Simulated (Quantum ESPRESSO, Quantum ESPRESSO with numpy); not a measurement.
## CaC2: |S| of electrons against n = N_ionised, fitted and tested on a withheld row

System: CaC2, 1 Ca and 2 C in the cell, space group R-3m. Cell as run: a = 4.427, b = 4.427, c = 4.427 Å, angles 50.4, 50.4, 50.4°, 3 atoms. From the study “What limits the mobility in CaC2”.

Method: DFT LDA, scalar-relativistic, plane waves, PseudoDojo norm-conserving pseudopotentials (Quantum ESPRESSO 7.5). Settings shared by all rows: cutoff 82 Ry, fixed occupations. The continuum model cannot tell whether a carrier traps itself on a few atoms, as holes do in many halides and oxides. Two models stand side by side: the polaron model dresses the carrier and counts polar modes alone, while the relaxation-time model keeps the bare mass and adds acoustic and impurity scattering, so their mobilities need not agree. Hellwarth's formula also reads low where kT is well under the phonon energy, by about 3kT/2ħω. These are closed-form models on parabolic, isotropic bands, good for trends.

Parabolic valleys; elastic rates added, polar scattering with in-scattering (Rode's ladder).

The table, with one value held back:

| n = N_ionised (cm⁻³) | \|S\| of electrons (μV/K) |
| --- | --- |
| 1.000e15 | 1107 |
| 1.000e16 | 909 |
| 1.000e17 | ? |
| 1.000e18 | 522 |
| 1.000e19 | 334 |
| 1.000e20 | 154 |

**Question.** Fit the rows given and predict the |S| of electrons at n = N_ionised = 1.000e17 cm⁻³.

**Law.** For a non-degenerate semiconductor the Seebeck coefficient moves by (k/e) ln 10 = 198 μV/K for each decade of carriers, a straight line in log10 n. Only rows with |S| over 200 μV/K (a picked bound, near the onset of degeneracy) and past any maximum of |S| are used. In symbols, S = c0 + c1 log10 n, with |S| of electrons in μV/K.

**Fit.** Least squares on 4 rows: the means are 17 for log10 n and 718 for the value; the sums about the means are Sxx = 10 and Sxy = -1933. So c1 = Sxy/Sxx = -193.3 and c0 = 718 − c1 × 17 = 4004.1.

| n = N_ionised (cm⁻³) | log10 n | computed | fit | computed − fit |
| --- | --- | --- | --- | --- |
| 1.000e15 | 15 | 1107 | 1104.6 | 2.4 |
| 1.000e16 | 16 | 909 | 911.3 | -2.3 |
| 1.000e18 | 18 | 522 | 524.7 | -2.7 |
| 1.000e19 | 19 | 334 | 331.4 | 2.6 |

The slope is -193 μV/K a decade, 97 % of the non-degenerate 198.

**Prediction.** At n = N_ionised = 1.000e17 cm⁻³, log10 n = 17, so the law predicts 718.0 μV/K. The computed value is 713 μV/K, 5.0 below the prediction (0.7 % of it). The row lies between fitted rows, so this is an interpolation. The miss is 2 times the rms residual of the fit, 2.5.

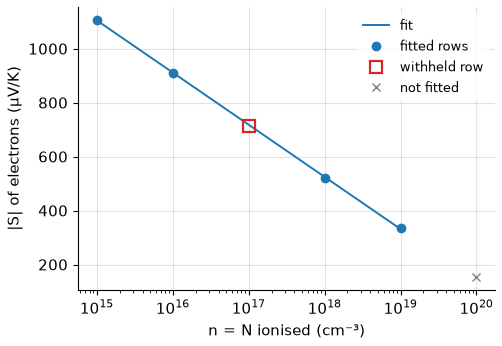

The rows, the fitted law and the withheld row.

Wall times in the study that this comes from, which may hold more runs than are used here (LDA, CaC2, 3 atoms, cutoff 82 Ry), on shared hosts:

| program | run | k-mesh | dense mesh | hardware | runs | wall time |
| --- | --- | --- | --- | --- | --- | --- |
| Quantum ESPRESSO's pw.x | SCF | 6×6×6 | – | 4 MPI ranks of Arm Neoverse V1 | 2 | 12 to 15 s each |
| Quantum ESPRESSO's pw.x | cell relaxation | 6×6×6 | – | 4 MPI ranks of Arm Neoverse V1 | 1 | 1.7 min |
| Quantum ESPRESSO's pw.x | states at fixed density | 12×12×12 | 12×12×12 | 4 MPI ranks of Arm Neoverse V1 | 1 | 69 s |
| Quantum ESPRESSO's pw.x | bands at fixed density | – | – | 4 MPI ranks of Arm Neoverse V1 | 8 | 2.8 to 55 s each |
| Quantum ESPRESSO's pw.x | relaxation of atoms | 6×6×6 | – | 4 MPI ranks of Arm Neoverse V1 | 6 | 29 s to 2.1 min each |
| Quantum ESPRESSO's ph.x | phonons by linear response | 6×6×6 | – | 4 MPI ranks of Arm Neoverse V1 | 1 | 5.3 min |
| Quantum ESPRESSO's dynmat.x | zone-centre modes, IR and Raman | 6×6×6 | – | 1 thread of Arm Neoverse V1 | 3 | 0.46 to 0.47 s each |

Each time is that of one step. Some steps read the files of earlier runs, which need not all be listed here.

[Hosts, paths, dates, database ids (printed as entryN), source tags and the programs' standing remarks are cut or masked in the printed files.]
